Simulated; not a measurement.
# Geometry relaxation of La8Al4Co7C4 (part 1 of 3)

- system: La8Al4Co7C4 (defect cell, 23 atoms in the cell)
- method: DFT PBE, scalar-relativistic, plane waves, PAW, no spin polarisation

The structure derives from an entry of the Crystallography Open Database. It belongs to a series of runs on one base structure; here: V_Co, charge +0, atoms relaxed at the host's cell. Figures and captions count atoms from 1; the log counts them from 0 in places.

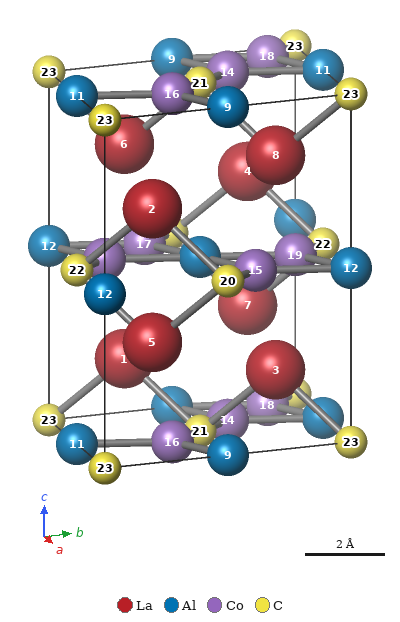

The structure as given in the input (ball-and-stick view of the cell of the calculation, seen slightly off an axis; atoms are numbered from 1 in the order of the input). An atom can appear more than once, as a periodic image.

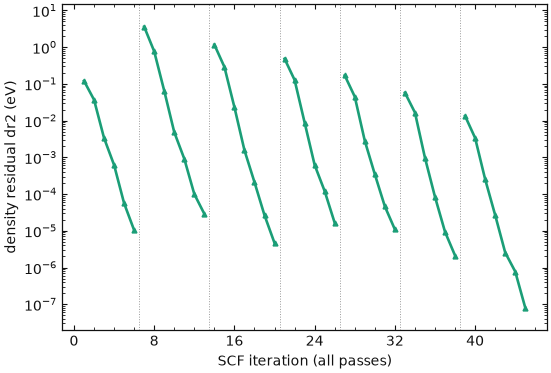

Convergence of the self-consistent field: density residual dr2 against the SCF iteration. The dotted lines part the SCF passes of the relaxation: geometry steps, rejected trials and re-solves on a re-selected basis. The 7 passes take 6 to 7 iterations each, 45 in all.

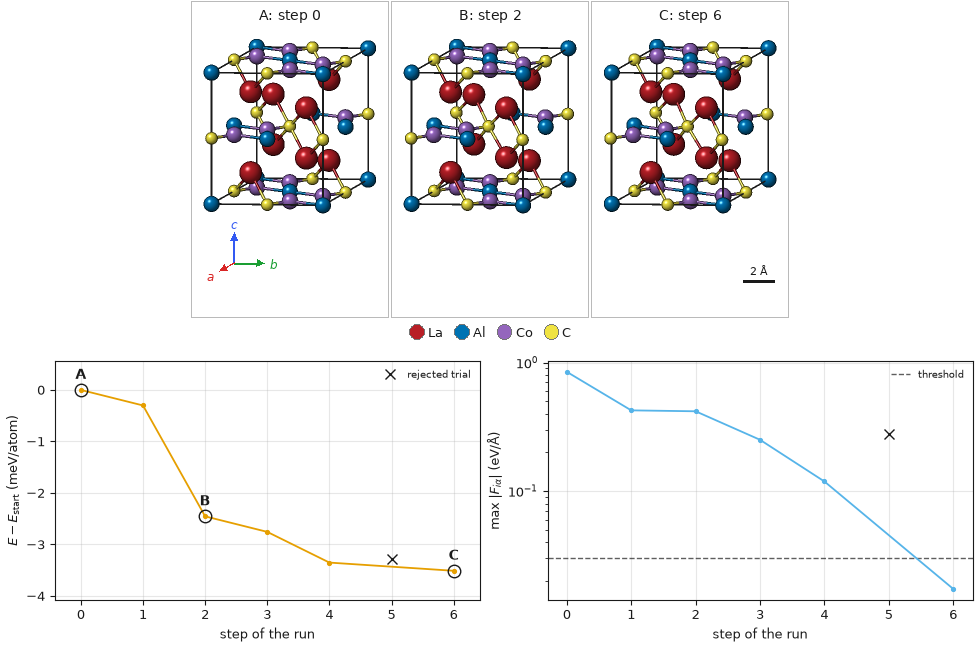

Frames of the relaxation (ball-and-stick view of the cell of the calculation (origin shifted), seen slightly off an axis) above the curves, on which the letters mark them (the first geometry is step 0 here and step 1 in the log).

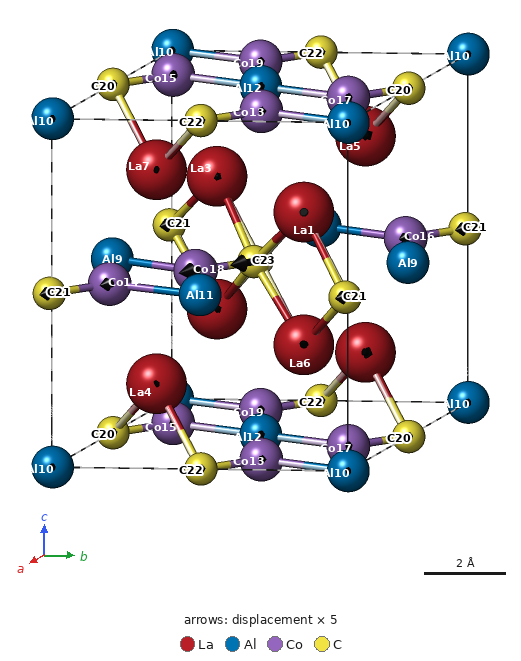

Start (faint) and end (solid) with the displacements as black arrows, magnified 5 times (ball-and-stick view of the cell of the calculation (origin shifted), seen slightly off an axis). The atom that moves furthest is C23 (0.17 Å). By element the largest moves are C 0.17 Å, Co 0.12 Å, La 0.06 Å, Al 0.03 Å. The lattice vectors keep their values. Distances before and after: Al11–Co18 2.456 → 2.389 Å, Co18–C23 1.769 → 1.717 Å, Al11–Co14 2.456 → 2.502 Å, Al11–Co16 2.456 → 2.426 Å. Among the angles that change: La1–C23–La8 180.0° → 171.8°, Al9–Co18–Al11 117.2° → 122.7°, La1–C23–Co18 90.0° → 94.1°. After 6 geometry steps the energy has fallen by 3.5 meV per atom. The largest force component goes from 0.85 to 0.017 eV/Å. The line search rejected the trial step at point 5 (counted from 0) and went back. (Atoms are counted from 1 in the order of the input.)

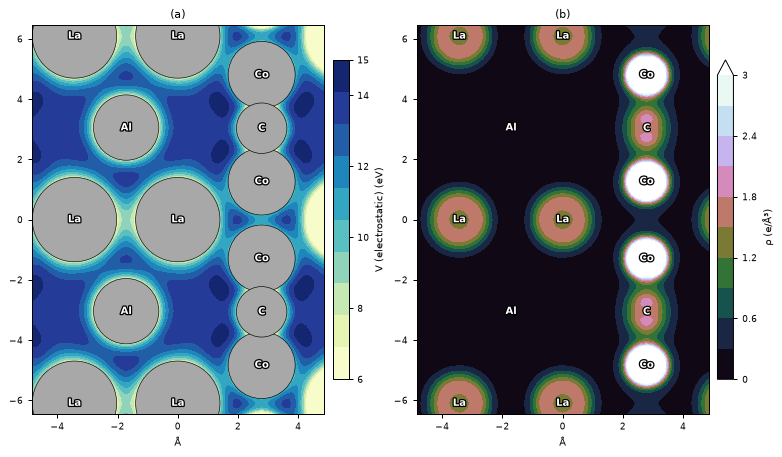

(a) electrostatic potential energy of an electron; (b) valence pseudo-density on the (110) plane of the calculation cell. Grey discs, where drawn, cover atomic cores. Co–C (1.77 Å): ρ at the midpoint is about 1.2 e/Å³. Away from the nuclei the density in this plane falls to 0.06 e/Å³ at its lowest. Outside the cores the potential energy rises away from the atoms and is highest about 1.5 Å from the nearest atoms; outside the discs it spans about 8 eV, and its zero is arbitrary. The fields are those of the smooth PAW valence density.

The input that produced these results follows, with the program's output.

## The input
```yaml
crystal:
  lattice:
    - [4.1929989158, -6.0979789249, 0.0]
    - [4.1929989158, 6.0979789249, 0.0]
    - [0.0, 0.0, 9.0005370027]
  atoms:
    - { symbol: La, position: [0.25, 0.25, 0.1920984912] }
    - { symbol: La, position: [0.75, 0.25, 0.6920984912] }
    - { symbol: La, position: [0.75, 0.75, 0.1920984912] }
    - { symbol: La, position: [0.25, 0.75, 0.6920984912] }
    - { symbol: La, position: [0.75, 0.25, 0.3079015088] }
    - { symbol: La, position: [0.25, 0.25, 0.8079015088] }
    - { symbol: La, position: [0.25, 0.75, 0.3079015088] }
    - { symbol: La, position: [0.75, 0.75, 0.8079015088] }
    - { symbol: Al, position: [0.0, 0.5, 0.0] }
    - { symbol: Al, position: [0.5, 0.5, 0.5] }
    - { symbol: Al, position: [0.5, 0.0, 0.0] }
    - { symbol: Al, position: [0.0, 0.0, 0.5] }
    - { symbol: Co, position: [0.3549244618, 0.1450755382, 0.5] }
    - { symbol: Co, position: [0.3549244618, 0.6450755382, 0.0] }
    - { symbol: Co, position: [0.8549244618, 0.6450755382, 0.5] }
    - { symbol: Co, position: [0.6450755382, 0.3549244618, 0.0] }
    - { symbol: Co, position: [0.1450755382, 0.3549244618, 0.5] }
    - { symbol: Co, position: [0.1450755382, 0.8549244618, 0.0] }
    - { symbol: Co, position: [0.6450755382, 0.8549244618, 0.5] }
    - { symbol: C, position: [0.0, 0.5, 0.5] }
    - { symbol: C, position: [0.5, 0.5, 0.0] }
    - { symbol: C, position: [0.5, 0.0, 0.5] }
    - { symbol: C, position: [0.0, 0.0, 0.0] }
basis:
  ecutwfc: 420
  xc_grid: 2
kpoints:
  mp_grid: { grid: [3, 3, 3], shift: [0.0, 0.0, 0.0] }
hamiltonian:
  xc: pbe
scf:
  occupations: { method: gaussian, width: 0.05 }
output:
  forces: true
  stress: false
  eigenvalues: true
  write_density: true
  write_potential: true
  elf: true
  volumetric_format: npy
relax:
  adjacent_minimum: "off"
  f_tol: 0.03
  max_steps: 40
```

Command:
```bash
dft run input.yaml --threads 8 --pin off --max-ram 14336MiB --backend cpu --events-out ev --progress --plain --runs-dir out
```

## What the program printed
```
Engine: dft, aarch64-unknown-linux-gnu
Pseudopotentials: kind: paw
Pseudopotential: La, paw, valence charge 11, recommended cutoff 420 eV (normal), La.paw
Pseudopotential: Al, paw, valence charge 3, recommended cutoff 420 eV (normal), Al.paw
Pseudopotential: Co, paw, valence charge 17, recommended cutoff 420 eV (normal), Co.paw
Pseudopotential: C, paw, valence charge 4, recommended cutoff 420 eV (normal), C.paw
Functional definition: PBE
  parameter kappa = 0.804
  parameter beta = 0.06672455060314922
  exchange = pbe_x(kappa = kappa, mu = beta*pi^2/3)
  correlation = pbe_c(beta = beta)
Crystal: 23 atoms, lattice volume = 460.266 Å³
Basis set: ecut = 420 eV, 9021 PW (Γ), exchange–correlation on 100×100×128 points (8 copies of the dense FFT grid, shifted against one another)
Bands: 141, of which v1, the nominal top of the filled ones, is band 118 counted from 1 (117 counted from 0)
Symmetry: 4 space group operations
Space group: Amm2 (ITA 38), of the structure as read, at distance tolerance 7.7e-5 Å
k-points: 8 of 27 (time reversal used)
Non-local potential: La, projectors of the file, l = 0: 3, l = 1: 2, l = 2: 2, l = 3: 3
Non-local potential: Al, projectors of the file, l = 0: 2, l = 1: 2, l = 2: 1
Non-local potential: Co, projectors of the file, l = 0: 3, l = 1: 2, l = 2: 3, l = 3: 1
Non-local potential: C, projectors of the file, l = 0: 2, l = 1: 2, l = 2: 1
PAW form: soft (Blöchl's): semilocal exchange-correlation on the pseudo side does not see the compensation charge
PAW one-centre angular grid: La, 590 points (default); XC on 64 Gauss nodes
PAW one-centre angular grid: Al, 110 points (default); XC on 64 Gauss nodes
PAW one-centre angular grid: Co, 590 points (default); XC on 64 Gauss nodes
PAW one-centre angular grid: C, 110 points (default); XC on 64 Gauss nodes
Initial density: superposition of atomic densities (neutral atoms: chi_scale 0, normalization atom), corrected by the library's trained network
Initial wavefunctions: pseudopotential atomic-orbital guess
Functional: x = pbe(κ = 0.804, μ = 0.2195149727645171), c = pbe(β = 0.06672455060314922)
SCF iter   1: F=—  HF=-89043.702471 eV  |F-HF|=—  |Δ(HF+E_count)|=         —  Δρ=5.12e-3  dr2=1.21e-1  ethr=1.77e-3  ⟨swp⟩=6.9  Hψ=5288  notcnv=0
preconditioner: auto → Kerker (q_TF=auto, 2.439 Å⁻¹)  [metal: Δε(μ)=0.032 eV  Ē_g=7.770 eV  σ=0.050 eV  W_gap=0.34  n_scr=116 (ndim 8)  ℏωp=22.1 eV  f_vac=0.000  D(μ)=18.69/eV (n_scr^D=156)]
SCF iter   2: F=—  HF=-89043.694253 eV  |F-HF|=—  |Δ(HF+E_count)|=   8.22e-3  Δρ=2.27e-3  dr2=3.71e-2  ethr=5.15e-5  ⟨swp⟩=2.0  Hψ=2213  notcnv=0  defer=36
SCF iter   3: F=—  HF=-89043.689719 eV  |F-HF|=—  |Δ(HF+E_count)|=   4.53e-3  Δρ=6.28e-4  dr2=3.36e-3  ethr=1.58e-5  ⟨swp⟩=2.0  Hψ=1528  notcnv=0  defer=36
SCF iter   4: F=—  HF=-89043.690233 eV  |F-HF|=—  |Δ(HF+E_count)|=   5.14e-4  Δρ=3.27e-4  dr2=6.20e-4  ethr=1.43e-6  ⟨swp⟩=2.0  Hψ=1452  notcnv=0  defer=36
SCF iter   5: F=—  HF=-89043.690208 eV  |F-HF|=—  |Δ(HF+E_count)|=   2.58e-5  Δρ=1.08e-4  dr2=5.62e-5  ethr=2.64e-7  ⟨swp⟩=2.1  Hψ=1642  notcnv=0  defer=36
SCF iter   6: F=-89043.690201 eV  HF=-89043.690208 eV  |F-HF|=6.82e-6  |Δ(HF+E_count)|=   3.03e-8  Δρ=5.45e-5  dr2=1.04e-5  ethr=9.57e-9  ⟨swp⟩=21.0  Hψ=12472  notcnv=0
SCF 1 converged in 6 iterations: F = -89043.690201 eV  dr2 = 1.04e-5
  greatest PAW one-centre occupation: 1.000 electrons in one spin orbital (limit 2), on the Co atom at site 14 (counted from 0), in its partial waves of l = 0
relax step   1: F+E_penalty+E_count = -89043.69020077 eV  Δ(F+E_penalty+E_count) = +0.000e0 eV  max|allowed force component| = 8.463e-1 eV/Å  Δτ_max = 0.0000 Å  (6 SCF iters, dr2 threshold 2.25e-5 eV, accepted)
Initial density: handed on by an earlier stage of this run
Initial wavefunctions: those handed on with the density
iter 1 solved again at ethr=1.51e-3 eV; its pass at ethr=3.10e-3 eV (dr2=3.55e0 eV) is discarded
SCF iter   1: F=—  HF=-89043.877253 eV  |F-HF|=—  |Δ(HF+E_count)|=         —  Δρ=1.96e-2  dr2=3.61e0  ethr=1.51e-3  ⟨swp⟩=1.2  Hψ=3613  notcnv=0  defer=107
preconditioner: auto → Kerker (q_TF=auto, 2.439 Å⁻¹)  [metal: Δε(μ)=0.030 eV  Ē_g=7.784 eV  σ=0.050 eV  W_gap=0.33  n_scr=116 (ndim 8)  ℏωp=22.1 eV  f_vac=0.000  D(μ)=15.15/eV (n_scr^D=116)]
SCF iter   2: F=—  HF=-89043.749112 eV  |F-HF|=—  |Δ(HF+E_count)|=   1.28e-1  Δρ=6.95e-3  dr2=7.68e-1  ethr=1.51e-3  ⟨swp⟩=1.9  Hψ=1033  notcnv=0  defer=107
SCF iter   3: F=—  HF=-89043.700407 eV  |F-HF|=—  |Δ(HF+E_count)|=   4.87e-2  Δρ=1.76e-3  dr2=6.51e-2  ethr=3.27e-4  ⟨swp⟩=2.5  Hψ=1149  notcnv=0  defer=107
SCF iter   4: F=—  HF=-89043.696484 eV  |F-HF|=—  |Δ(HF+E_count)|=   3.92e-3  Δρ=1.06e-3  dr2=4.85e-3  ethr=2.77e-5  ⟨swp⟩=2.2  Hψ=1775  notcnv=0  defer=104
SCF iter   5: F=—  HF=-89043.697199 eV  |F-HF|=—  |Δ(HF+E_count)|=   7.15e-4  Δρ=4.85e-4  dr2=9.16e-4  ethr=2.06e-6  ⟨swp⟩=2.0  Hψ=1954  notcnv=0  defer=104
SCF iter   6: F=—  HF=-89043.697159 eV  |F-HF|=—  |Δ(HF+E_count)|=   4.01e-5  Δρ=1.25e-4  dr2=1.00e-4  ethr=3.90e-7  ⟨swp⟩=2.0  Hψ=1413  notcnv=0  defer=104
SCF iter   7: F=-89043.697130 eV  HF=-89043.697156 eV  |F-HF|=2.52e-5  |Δ(HF+E_count)|=   3.53e-6  Δρ=8.64e-5  dr2=2.89e-5  ethr=1.90e-8  ⟨swp⟩=21.8  Hψ=13302  notcnv=0
SCF 2 converged in 7 iterations: F = -89043.697130 eV  dr2 = 2.89e-5
  Residual-converged pass: ⟨swp⟩=1.0  Hψ=1160  notcnv=0  max |occ|·‖R‖ = 6.9e-9 eV (tolerance 1.0e-8 eV)  dr2=2.89e-5  dr2_onsite=5.96e-6  max |Δocc| = 1.4e-11
relax step   2: F+E_penalty+E_count = -89043.69713026 eV  Δ(F+E_penalty+E_count) = -6.929e-3 eV  max|allowed force component| = 4.245e-1 eV/Å  Δτ_max = 0.0740 Å  (7 SCF iters, dr2 threshold 4.48e-5 eV, accepted)
iter 1 solved again at ethr=4.97e-4 eV; its pass at ethr=3.10e-3 eV (dr2=1.17e0 eV) is discarded
SCF iter   1: F=—  HF=-89043.810996 eV  |F-HF|=—  |Δ(HF+E_count)|=         —  Δρ=1.16e-2  dr2=1.17e0  ethr=4.97e-4  ⟨swp⟩=1.0  Hψ=2971  notcnv=0  defer=91
preconditioner: auto → Kerker (q_TF=auto, 2.439 Å⁻¹)  [metal: Δε(μ)=0.020 eV  Ē_g=7.778 eV  σ=0.050 eV  W_gap=0.23  n_scr=116 (ndim 8)  ℏωp=22.1 eV  f_vac=0.000  D(μ)=19.92/eV (n_scr^D=178)]
SCF iter   2: F=—  HF=-89043.767141 eV  |F-HF|=—  |Δ(HF+E_count)|=   4.39e-2  Δρ=4.57e-3  dr2=2.90e-1  ethr=4.97e-4  ⟨swp⟩=1.5  Hψ=1046  notcnv=0  defer=91
SCF iter   3: F=—  HF=-89043.747183 eV  |F-HF|=—  |Δ(HF+E_count)|=   2.00e-2  Δρ=1.14e-3  dr2=2.32e-2  ethr=1.24e-4  ⟨swp⟩=1.9  Hψ=1065  notcnv=0  defer=91
SCF iter   4: F=—  HF=-89043.745826 eV  |F-HF|=—  |Δ(HF+E_count)|=   1.36e-3  Δρ=6.16e-4  dr2=1.56e-3  ethr=9.88e-6  ⟨swp⟩=2.0  Hψ=1233  notcnv=0  defer=91
SCF iter   5: F=—  HF=-89043.746649 eV  |F-HF|=—  |Δ(HF+E_count)|=   8.23e-4  Δρ=2.21e-4  dr2=2.11e-4  ethr=6.62e-7  ⟨swp⟩=2.0  Hψ=1917  notcnv=0  defer=91
SCF iter   6: F=—  HF=-89043.746641 eV  |F-HF|=—  |Δ(HF+E_count)|=   7.79e-6  Δρ=6.48e-5  dr2=2.65e-5  ethr=8.96e-8  ⟨swp⟩=2.0  Hψ=1289  notcnv=0  defer=91
SCF iter   7: F=-89043.746637 eV  HF=-89043.746641 eV  |F-HF|=3.63e-6  |Δ(HF+E_count)|=   7.87e-7  Δρ=3.47e-5  dr2=4.64e-6  ethr=4.79e-9  ⟨swp⟩=20.6  Hψ=12364  notcnv=0
SCF 3 converged in 7 iterations: F = -89043.746637 eV  dr2 = 4.64e-6
relax step   3: F+E_penalty+E_count = -89043.74663698 eV  Δ(F+E_penalty+E_count) = -4.951e-2 eV  max|allowed force component| = 4.176e-1 eV/Å  Δτ_max = 0.0425 Å  (7 SCF iters, dr2 threshold 1.13e-5 eV, accepted)
iter 1 solved again at ethr=2.10e-4 eV; its pass at ethr=3.10e-3 eV (dr2=4.94e-1 eV) is discarded
```

The PBE relaxation behind this (23 atoms in its input) took 1.8 min of wall time on 8 threads of Arm Neoverse V1, with a peak memory of 2.7 GiB. The machine was shared with other jobs. The program was a development build.
